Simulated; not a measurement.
# How the valence spectrum of 1H-MoTe₂ monolayer changes with photon energy

1H-MoTe₂ monolayer, with a = 3.518 Å in the plane. Computed with PBE (a plane-wave cutoff of 420 eV and 12 × 12 × 1 k-points). Each shell's density of states is weighted with its atomic cross section and its angular factor (linearly polarised light, analyser at 30°) and broadened (Gaussian of 0.3 eV, Lorentzian of 0.05 eV growing by 0.03 eV per eV of depth). Atoms further below the surface count less.

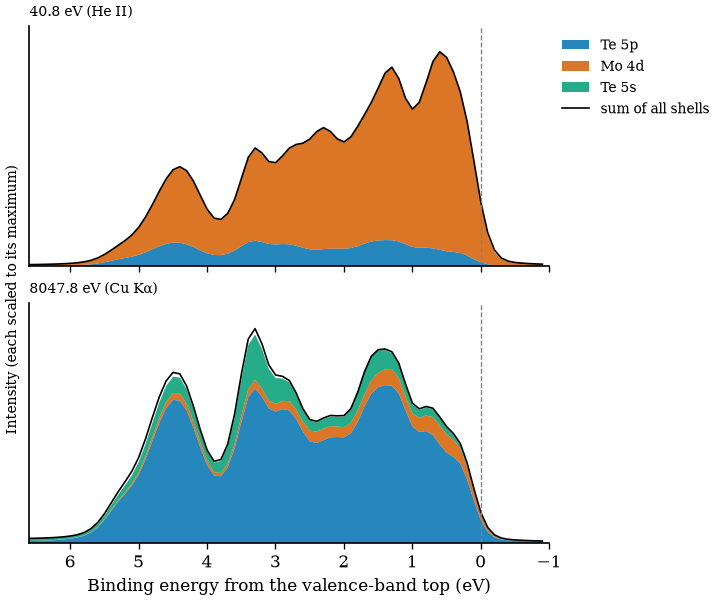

At 40.8 eV the plotted intensity is mostly Mo 4d (84 %) with Te 5p (15 %). At 8047.8 eV the plotted intensity is mostly Te 5p (80 %) with Te 5s (11 %). The share of Te 5p grows the most on going to the higher photon energy. Between 40.8 and 8047.8 eV the cross section per electron falls by a factor of 620000 for Mo 4d and of 11000 for Te 5p. Another strong line lies outside the plot: Te 5s at 10.6 eV (with 8047.8 eV photons).

The levels are Kohn–Sham ones, so measured peaks can lie elsewhere, and satellites and background are missing. The run has no spin–orbit coupling, which matters for Te.

The run (SCF, states at listed k-points, fields at the nuclei and DOS, PBE, Te2Mo, 3 atoms, k-mesh 12×12×1, cutoff 420 eV) took 11 s on 8 threads of Arm Neoverse N1, shared host.
